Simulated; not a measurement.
# From density of states to photoemission: MoS₂

MoS₂, trigonal, space group R3̄m (No. 166), with a = 3.171 Å and c = 18.345 Å. Calculated with the LDA functional (a plane-wave cutoff of 420 eV and 10 × 10 × 10 k-points); the density of states was taken on 14 × 14 × 14 k-points. Each shell's density of states is weighted with its atomic cross section and broadened (Gaussian of 0.6 eV, Lorentzian of 0.05 eV growing by 0.03 eV per eV of depth).

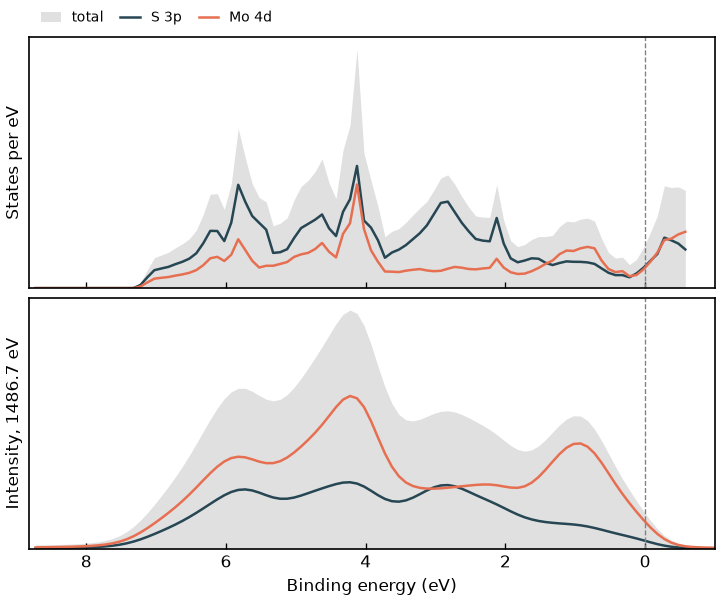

Of the filled states in the plot 59 % are S 3p, but they give 32 % of the intensity that these states yield at 1486.7 eV, since their cross section per electron is small. In the plot the spectrum peaks at 1.0 eV (Mo 4d, 79 %), 2.8 eV (S 3p, 46 %), 4.2 eV (Mo 4d, 64 %) and 5.8 eV (Mo 4d, 57 %). Another strong line lies outside the plot: S 3s at 13.3 eV.

Measured spectra hold satellites and a background too, and their peaks are shifted by self-energy effects. This is not the usual form of MoS₂, which has the space group P6₃/mmc.

Run time: 5.5 s on 8 threads of Arm Neoverse N1, shared host (SCF, fields at the nuclei and DOS, LDA, MoS2, 3 atoms, k-mesh 10×10×10, cutoff 420 eV, dense mesh 14×14×14).
